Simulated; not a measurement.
## Geometry relaxation of TiCd (part 1 of 3)

TiCd (P4/nmm, 4 atoms in the cell), computed with DFT PBEsol, scalar-relativistic, plane waves, PAW, no spin polarisation.

The structure derives from an entry of the Crystallography Open Database. It belongs to a series of runs on one base structure; here: elastic constants, atoms relaxed. Figures and captions count atoms from 1; the log counts them from 0 in places.

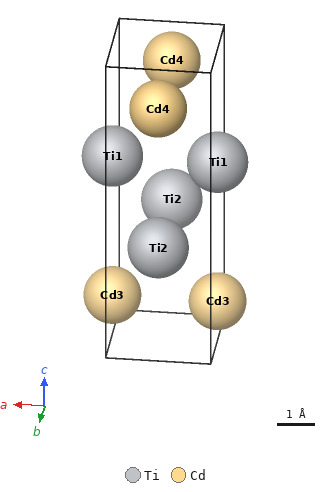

Fig. 1: The starting structure (spheres-only view of the cell of the calculation, seen at an oblique angle; atoms are numbered from 1 in the order of the input). An atom can appear more than once, as a periodic image.

**Input**
```yaml
crystal:
  lattice:
    - [2.8676792323, 0.0, 0.0]
    - [0.0, 2.8676792323, 0.0]
    - [0.0, 0.0, 8.8611946164]
  atoms:
    - { symbol: Ti, position: [0.0, 0.5, 0.6106719384] }
    - { symbol: Ti, position: [0.5, 0.0, 0.3893280616] }
    - { symbol: Cd, position: [0.0, 0.5, 0.1332971776] }
    - { symbol: Cd, position: [0.5, 0.0, 0.8667028224] }
basis:
  ecutwfc: 420
kpoints:
  mp_grid: { grid: [14, 14, 6] }
hamiltonian:
  xc: pbesol
scf:
  occupations: { method: fermi_dirac, width: 0.15 }
output:
  forces: true
  stress: true
  eigenvalues: true
elastic:
  mode: relaxed_ion
  amplitude: 0.005
  stencil: two_point
```

Hardware: 1 thread of Arm Neoverse V1, 24 GiB of memory available, shared host.

Launch command:
```bash
dft run input.yaml --threads 1 --pin off --max-ram 3072MiB --backend cpu --events-out ev --progress --plain --runs-dir out
```

**The program's output**
```
band count auto-derived: 41 (N_el = 64.0; filled up to band 32; 39 by the electrons, moments and atoms)
Engine: dft, aarch64-unknown-linux-gnu
Pseudopotentials: kind: paw
Pseudopotential: Ti, paw, valence charge 12, recommended cutoff 420 eV (normal), Ti.paw
Pseudopotential: Cd, paw, valence charge 20, recommended cutoff 420 eV (normal), Cd.paw
Functional definition: PBEsol
  exchange = pbesol_x
  correlation = pbesol_c
Crystal: 4 atoms, lattice volume = 72.871 Å³
Basis set: ecut = 420 eV, 1433 PW (Γ), exchange–correlation on 40×40×120 points (8 copies of the dense FFT grid, shifted against one another)
Bands: 41, of which v1, the nominal top of the filled ones, is band 32 counted from 1 (31 counted from 0)
Symmetry: 16 space group operations
Space group: P4/nmm (ITA 129), of the structure as read, at distance tolerance 4.2e-5 Å
k-points: 144 of 1176
Non-local potential: Ti, projectors of the file, l = 0: 3, l = 1: 2, l = 2: 3, l = 3: 1
Non-local potential: Cd, projectors of the file, l = 0: 3, l = 1: 2, l = 2: 2, l = 3: 1
PAW form: soft (Blöchl's): semilocal exchange-correlation on the pseudo side does not see the compensation charge
PAW frozen core: Ti, regenerated for the run's functional, and the local potential with it (the file was generated under x = pbe(κ = 0.804, μ = 0.2195149727645171), c = pbe(β = 0.06672455060314922))
PAW frozen core: Cd, regenerated for the run's functional, and the local potential with it (the file was generated under x = pbe(κ = 0.804, μ = 0.2195149727645171), c = pbe(β = 0.06672455060314922))
PAW one-centre angular grid: Ti, 590 points (default); XC on 64 Gauss nodes
PAW one-centre angular grid: Cd, 590 points (default); XC on 64 Gauss nodes
Initial density: superposition of atomic densities (neutral atoms: chi_scale 0, normalization atom), corrected by the library's trained network
Initial wavefunctions: pseudopotential atomic-orbital guess
Functional: x = pbesol(κ = 0.804, μ = 0.12345679012345678), c = pbesol(β = 0.046)
SCF iter   1: F=—  HF=-21316.383770 eV  |F-HF|=—  |Δ(HF+E_count)|=         —  Δρ=7.73e-3  dr2=3.69e-2  ethr=1.77e-3  ⟨swp⟩=5.0  Hψ=18460  notcnv=0
preconditioner: auto → Kerker (q_TF=auto, 2.670 Å⁻¹)  [metal: Δε(μ)=0.002 eV  Ē_g=8.653 eV  σ=0.150 eV  W_gap=0.00  n_scr=26 (ndim 8)  ℏωp=24.6 eV  f_vac=0.000  D(μ)=2.67/eV (n_scr^D=18)]
SCF iter   2: F=—  HF=-21316.374915 eV  |F-HF|=—  |Δ(HF+E_count)|=   8.85e-3  Δρ=3.20e-3  dr2=7.42e-3  ethr=5.77e-5  ⟨swp⟩=2.0  Hψ=8478  notcnv=0
SCF iter   3: F=—  HF=-21316.373157 eV  |F-HF|=—  |Δ(HF+E_count)|=   1.76e-3  Δρ=1.02e-3  dr2=8.74e-4  ethr=1.16e-5  ⟨swp⟩=2.0  Hψ=8095  notcnv=0
SCF iter   4: F=—  HF=-21316.372956 eV  |F-HF|=—  |Δ(HF+E_count)|=   2.02e-4  Δρ=1.94e-4  dr2=3.30e-5  ethr=1.37e-6  ⟨swp⟩=2.1  Hψ=8193  notcnv=0
SCF iter   5: F=—  HF=-21316.372912 eV  |F-HF|=—  |Δ(HF+E_count)|=   4.37e-5  Δρ=5.22e-5  dr2=1.97e-6  ethr=5.15e-8  ⟨swp⟩=2.9  Hψ=9668  notcnv=0
SCF iter   6: F=—  HF=-21316.372906 eV  |F-HF|=—  |Δ(HF+E_count)|=   5.92e-6  Δρ=1.29e-5  dr2=1.40e-7  ethr=3.07e-9  ⟨swp⟩=2.7  Hψ=9280  notcnv=0
SCF iter   7: F=—  HF=-21316.372906 eV  |F-HF|=—  |Δ(HF+E_count)|=   3.14e-8  Δρ=2.58e-6  dr2=1.16e-8  ethr=2.18e-10  ⟨swp⟩=2.7  Hψ=9193  notcnv=0
SCF iter   8: F=—  HF=-21316.372906 eV  |F-HF|=—  |Δ(HF+E_count)|=   1.67e-9  Δρ=7.12e-7  dr2=9.80e-10  ethr=1.81e-11  ⟨swp⟩=2.5  Hψ=8300  notcnv=0
SCF iter   9: F=—  HF=-21316.372906 eV  |F-HF|=—  |Δ(HF+E_count)|=  7.64e-11  Δρ=2.65e-7  dr2=7.18e-11  ethr=1.53e-12  ⟨swp⟩=2.1  Hψ=7753  notcnv=0
SCF iter  10: F=—  HF=-21316.372906 eV  |F-HF|=—  |Δ(HF+E_count)|=  3.64e-12  Δρ=4.38e-8  dr2=3.73e-12  ethr=1.12e-13 (applied; sched 1.00e-12)  ⟨swp⟩=2.8  Hψ=9669  notcnv=0
SCF iter  11: F=—  HF=-21316.372906 eV  |F-HF|=—  |Δ(HF+E_count)|=  7.28e-12  Δρ=1.40e-8  dr2=2.77e-13  ethr=5.83e-15 (applied; sched 1.00e-12)  ⟨swp⟩=2.1  Hψ=7985  notcnv=0
SCF iter  12: F=-21316.372906 eV  HF=-21316.372906 eV  |F-HF|=0.00e0  |Δ(HF+E_count)|=    0.00e0  Δρ=3.36e-9  dr2=2.86e-14  ethr=1.00e-12  ⟨swp⟩=3.9  Hψ=15885  notcnv=0
SCF 1 converged in 12 iterations: F = -21316.372906 eV  dr2 = 2.86e-14
  greatest PAW one-centre occupation: 1.000 electrons in one spin orbital (limit 2), on the Cd atom at site 3 (counted from 0), in its partial waves of l = 0
relax step   1: F+E_penalty+E_count = -21316.37290588 eV  Δ(F+E_penalty+E_count) = +0.000e0 eV  max|allowed force component| = 1.566e-4 eV/Å  Δτ_max = 0.0000 Å  (12 SCF iters, accepted)
Initial density: handed on by an earlier stage of this run
Initial wavefunctions: pseudopotential atomic-orbital guess (no wavefunctions were taken with the density)
iter 1 solved again at ethr=2.41e-7 eV; its pass at ethr=3.10e-3 eV (dr2=1.54e-4 eV) is discarded
SCF iter   1: F=—  HF=-21316.372973 eV  |F-HF|=—  |Δ(HF+E_count)|=         —  Δρ=2.08e-4  dr2=1.92e-4  ethr=2.41e-7  ⟨swp⟩=3.0  Hψ=31380  notcnv=0
preconditioner: auto → Kerker (q_TF=auto, 2.670 Å⁻¹)  [metal: Δε(μ)=0.001 eV  Ē_g=8.721 eV  σ=0.150 eV  W_gap=0.00  n_scr=26 (ndim 8)  ℏωp=24.6 eV  f_vac=0.000  D(μ)=2.69/eV (n_scr^D=18)]
SCF iter   2: F=—  HF=-21316.372966 eV  |F-HF|=—  |Δ(HF+E_count)|=   7.60e-6  Δρ=1.06e-4  dr2=8.26e-5  ethr=2.41e-7  ⟨swp⟩=1.0  Hψ=5904  notcnv=0
SCF iter   3: F=—  HF=-21316.372907 eV  |F-HF|=—  |Δ(HF+E_count)|=   5.88e-5  Δρ=2.26e-5  dr2=3.46e-6  ethr=1.29e-7  ⟨swp⟩=1.2  Hψ=5940  notcnv=0
SCF iter   4: F=—  HF=-21316.372906 eV  |F-HF|=—  |Δ(HF+E_count)|=   1.24e-6  Δρ=8.55e-6  dr2=1.22e-7  ethr=5.40e-9  ⟨swp⟩=1.5  Hψ=5999  notcnv=0
SCF iter   5: F=—  HF=-21316.372906 eV  |F-HF|=—  |Δ(HF+E_count)|=   1.74e-8  Δρ=3.03e-6  dr2=2.00e-8  ethr=1.90e-10  ⟨swp⟩=3.0  Hψ=10194  notcnv=0
SCF iter   6: F=—  HF=-21316.372906 eV  |F-HF|=—  |Δ(HF+E_count)|=   3.41e-9  Δρ=1.10e-6  dr2=1.02e-9  ethr=3.13e-11  ⟨swp⟩=2.7  Hψ=9291  notcnv=0
SCF iter   7: F=—  HF=-21316.372906 eV  |F-HF|=—  |Δ(HF+E_count)|=  2.69e-10  Δρ=3.26e-7  dr2=9.58e-11  ethr=1.60e-12  ⟨swp⟩=2.0  Hψ=9928  notcnv=0
SCF iter   8: F=—  HF=-21316.372906 eV  |F-HF|=—  |Δ(HF+E_count)|=  1.82e-11  Δρ=5.80e-8  dr2=2.46e-12  ethr=1.50e-13 (applied; sched 1.00e-12)  ⟨swp⟩=2.1  Hψ=8366  notcnv=0
SCF iter   9: F=—  HF=-21316.372906 eV  |F-HF|=—  |Δ(HF+E_count)|=  3.64e-12  Δρ=1.41e-8  dr2=1.21e-13  ethr=3.85e-15 (applied; sched 1.00e-12)  ⟨swp⟩=2.2  Hψ=8667  notcnv=0
SCF iter  10: F=-21316.372906 eV  HF=-21316.372906 eV  |F-HF|=3.64e-12  |Δ(HF+E_count)|=    0.00e0  Δρ=3.78e-9  dr2=9.78e-15  ethr=1.00e-12  ⟨swp⟩=3.0  Hψ=15626  notcnv=0
SCF 2 converged in 10 iterations: F = -21316.372906 eV  dr2 = 9.78e-15
relax step   2: F+E_penalty+E_count = -21316.37290587 eV  Δ(F+E_penalty+E_count) = +5.857e-10 eV  max|allowed force component| = 1.687e-4 eV/Å  Δτ_max = 0.0000 Å  (10 SCF iters, rejected (line search))
[... from here on the SCF iterations and repeated set-up lines of each step are left out, up to the last step ...]
SCF 3 converged in 11 iterations: F = -21316.372906 eV  dr2 = 4.18e-19
relax step   3: F+E_penalty+E_count = -21316.37290588 eV  Δ(F+E_penalty+E_count) = -2.146e-9 eV  max|allowed force component| = 6.994e-6 eV/Å  Δτ_max = 0.0000 Å  (11 SCF iters, accepted)
SCF 4 converged in 14 iterations: F = -21316.372906 eV  dr2 = 1.07e-19
SCF 5 converged in 12 iterations: F = -21316.371842 eV  dr2 = 8.21e-14
relax step   1: F+E_penalty+E_count = -21316.37184224 eV  Δ(F+E_penalty+E_count) = +0.000e0 eV  max|allowed force component| = 9.164e-3 eV/Å  Δτ_max = 0.0000 Å  (12 SCF iters, accepted)
SCF 6 converged in 9 iterations: F = -21316.371851 eV  dr2 = 9.74e-14
relax step   2: F+E_penalty+E_count = -21316.37185082 eV  Δ(F+E_penalty+E_count) = -8.578e-6 eV  max|allowed force component| = 2.870e-3 eV/Å  Δτ_max = 0.0011 Å  (9 SCF iters, accepted)
SCF 7 converged in 8 iterations: F = -21316.371852 eV  dr2 = 3.41e-14
relax step   3: F+E_penalty+E_count = -21316.37185203 eV  Δ(F+E_penalty+E_count) = -1.214e-6 eV  max|allowed force component| = 2.477e-4 eV/Å  Δτ_max = 0.0005 Å  (8 SCF iters, accepted)
SCF 8 converged in 11 iterations: F = -21316.371852 eV  dr2 = 4.77e-19
relax step   4: F+E_penalty+E_count = -21316.37185204 eV  Δ(F+E_penalty+E_count) = -8.476e-9 eV  max|allowed force component| = 1.054e-6 eV/Å  Δτ_max = 0.0000 Å  (11 SCF iters, accepted)
SCF 9 converged in 14 iterations: F = -21316.371852 eV  dr2 = 5.27e-20
SCF 10 converged in 12 iterations: F = -21316.371875 eV  dr2 = 4.69e-14
relax step   1: F+E_penalty+E_count = -21316.37187518 eV  Δ(F+E_penalty+E_count) = +0.000e0 eV  max|allowed force component| = 8.569e-3 eV/Å  Δτ_max = 0.0000 Å  (12 SCF iters, accepted)
SCF 11 converged in 9 iterations: F = -21316.371884 eV  dr2 = 4.39e-14
relax step   2: F+E_penalty+E_count = -21316.37188423 eV  Δ(F+E_penalty+E_count) = -9.046e-6 eV  max|allowed force component| = 2.091e-4 eV/Å  Δτ_max = 0.0008 Å  (9 SCF iters, accepted)
SCF 12 converged in 11 iterations: F = -21316.371884 eV  dr2 = 2.84e-19
relax step   3: F+E_penalty+E_count = -21316.37188424 eV  Δ(F+E_penalty+E_count) = -6.803e-9 eV  max|allowed force component| = 1.357e-6 eV/Å  Δτ_max = 0.0000 Å  (11 SCF iters, accepted)
SCF 13 converged in 14 iterations: F = -21316.371884 eV  dr2 = 1.15e-19
SCF 14 converged in 12 iterations: F = -21316.372067 eV  dr2 = 6.58e-14
relax step   1: F+E_penalty+E_count = -21316.37206749 eV  Δ(F+E_penalty+E_count) = +0.000e0 eV  max|allowed force component| = 2.853e-2 eV/Å  Δτ_max = 0.0000 Å  (12 SCF iters, accepted)
SCF 15 converged in 10 iterations: F = -21316.372155 eV  dr2 = 5.83e-15
relax step   2: F+E_penalty+E_count = -21316.37215492 eV  Δ(F+E_penalty+E_count) = -8.742e-5 eV  max|allowed force component| = 1.034e-2 eV/Å  Δτ_max = 0.0040 Å  (10 SCF iters, accepted)
SCF 16 converged in 9 iterations: F = -21316.372170 eV  dr2 = 5.17e-14
relax step   3: F+E_penalty+E_count = -21316.37217045 eV  Δ(F+E_penalty+E_count) = -1.553e-5 eV  max|allowed force component| = 6.366e-4 eV/Å  Δτ_max = 0.0016 Å  (9 SCF iters, accepted)
SCF 17 converged in 11 iterations: F = -21316.372171 eV  dr2 = 8.60e-19
relax step   4: F+E_penalty+E_count = -21316.37217050 eV  Δ(F+E_penalty+E_count) = -5.412e-8 eV  max|allowed force component| = 1.560e-6 eV/Å  Δτ_max = 0.0001 Å  (11 SCF iters, accepted)
SCF 18 converged in 14 iterations: F = -21316.372171 eV  dr2 = 8.34e-20
SCF 19 converged in 12 iterations: F = -21316.372058 eV  dr2 = 8.37e-14
relax step   1: F+E_penalty+E_count = -21316.37205847 eV  Δ(F+E_penalty+E_count) = +0.000e0 eV  max|allowed force component| = 2.816e-2 eV/Å  Δτ_max = 0.0000 Å  (12 SCF iters, accepted)
SCF 20 converged in 10 iterations: F = -21316.372163 eV  dr2 = 3.96e-14
relax step   2: F+E_penalty+E_count = -21316.37216346 eV  Δ(F+E_penalty+E_count) = -1.050e-4 eV  max|allowed force component| = 7.695e-4 eV/Å  Δτ_max = 0.0026 Å  (10 SCF iters, accepted)
SCF 21 converged in 8 iterations: F = -21316.372164 eV  dr2 = 2.98e-14
relax step   3: F+E_penalty+E_count = -21316.37216363 eV  Δ(F+E_penalty+E_count) = -1.676e-7 eV  max|allowed force component| = 2.745e-5 eV/Å  Δτ_max = 0.0001 Å  (8 SCF iters, accepted)
SCF 22 converged in 14 iterations: F = -21316.372164 eV  dr2 = 3.58e-20
SCF 23 converged in 11 iterations: F = -21316.372563 eV  dr2 = 4.56e-14
relax step   1: F+E_penalty+E_count = -21316.37256305 eV  Δ(F+E_penalty+E_count) = +0.000e0 eV  max|allowed force component| = 8.168e-3 eV/Å  Δτ_max = 0.0000 Å  (11 SCF iters, accepted)
SCF 24 converged in 9 iterations: F = -21316.372598 eV  dr2 = 3.33e-14
relax step   2: F+E_penalty+E_count = -21316.37259771 eV  Δ(F+E_penalty+E_count) = -3.466e-5 eV  max|allowed force component| = 4.518e-3 eV/Å  Δτ_max = 0.0051 Å  (9 SCF iters, accepted)
SCF 25 converged in 8 iterations: F = -21316.372602 eV  dr2 = 1.23e-14
relax step   3: F+E_penalty+E_count = -21316.37260165 eV  Δ(F+E_penalty+E_count) = -3.946e-6 eV  max|allowed force component| = 1.096e-3 eV/Å  Δτ_max = 0.0005 Å  (8 SCF iters, accepted)
SCF 26 converged in 11 iterations: F = -21316.372602 eV  dr2 = 1.50e-18
relax step   4: F+E_penalty+E_count = -21316.37260189 eV  Δ(F+E_penalty+E_count) = -2.346e-7 eV  max|allowed force component| = 3.511e-5 eV/Å  Δτ_max = 0.0002 Å  (11 SCF iters, accepted)
SCF 27 converged in 14 iterations: F = -21316.372602 eV  dr2 = 7.88e-20
SCF 28 converged in 11 iterations: F = -21316.372563 eV  dr2 = 4.59e-14
relax step   1: F+E_penalty+E_count = -21316.37256305 eV  Δ(F+E_penalty+E_count) = +0.000e0 eV  max|allowed force component| = 8.168e-3 eV/Å  Δτ_max = 0.0000 Å  (11 SCF iters, accepted)
SCF 29 converged in 9 iterations: F = -21316.372602 eV  dr2 = 2.51e-14
relax step   2: F+E_penalty+E_count = -21316.37260161 eV  Δ(F+E_penalty+E_count) = -3.856e-5 eV  max|allowed force component| = 1.187e-3 eV/Å  Δτ_max = 0.0044 Å  (9 SCF iters, accepted)
SCF 30 converged in 8 iterations: F = -21316.372602 eV  dr2 = 1.92e-14
relax step   3: F+E_penalty+E_count = -21316.37260184 eV  Δ(F+E_penalty+E_count) = -2.248e-7 eV  max|allowed force component| = 5.839e-4 eV/Å  Δτ_max = 0.0003 Å  (8 SCF iters, accepted)
SCF 31 converged in 11 iterations: F = -21316.372602 eV  dr2 = 2.17e-18
relax step   4: F+E_penalty+E_count = -21316.37260189 eV  Δ(F+E_penalty+E_count) = -5.198e-8 eV  max|allowed force component| = 2.143e-5 eV/Å  Δτ_max = 0.0001 Å  (11 SCF iters, accepted)
SCF 32 converged in 14 iterations: F = -21316.372602 eV  dr2 = 8.17e-20
SCF 33 converged in 10 iterations: F = -21316.372899 eV  dr2 = 1.50e-14
relax step   1: F+E_penalty+E_count = -21316.37289914 eV  Δ(F+E_penalty+E_count) = +0.000e0 eV  max|allowed force component| = 2.043e-4 eV/Å  Δτ_max = 0.0000 Å  (10 SCF iters, accepted)
SCF 34 converged in 11 iterations: F = -21316.372899 eV  dr2 = 2.50e-19
relax step   2: F+E_penalty+E_count = -21316.37289914 eV  Δ(F+E_penalty+E_count) = -3.765e-9 eV  max|allowed force component| = 1.580e-5 eV/Å  Δτ_max = 0.0000 Å  (11 SCF iters, accepted)
SCF 35 converged in 14 iterations: F = -21316.372899 eV  dr2 = 8.95e-20
SCF 36 converged in 10 iterations: F = -21316.372899 eV  dr2 = 1.45e-14
relax step   1: F+E_penalty+E_count = -21316.37289914 eV  Δ(F+E_penalty+E_count) = +0.000e0 eV  max|allowed force component| = 2.043e-4 eV/Å  Δτ_max = 0.0000 Å  (10 SCF iters, accepted)
SCF 37 converged in 11 iterations: F = -21316.372899 eV  dr2 = 9.64e-19
relax step   2: F+E_penalty+E_count = -21316.37289914 eV  Δ(F+E_penalty+E_count) = +1.197e-9 eV  max|allowed force component| = 2.208e-4 eV/Å  Δτ_max = 0.0000 Å  (11 SCF iters, rejected (line search))
```

Run time: the PBEsol elastic-constant run behind this (4 atoms in its input) took 26 min on one thread of Arm Neoverse V1. The machine was shared with other jobs. The program was a development build.
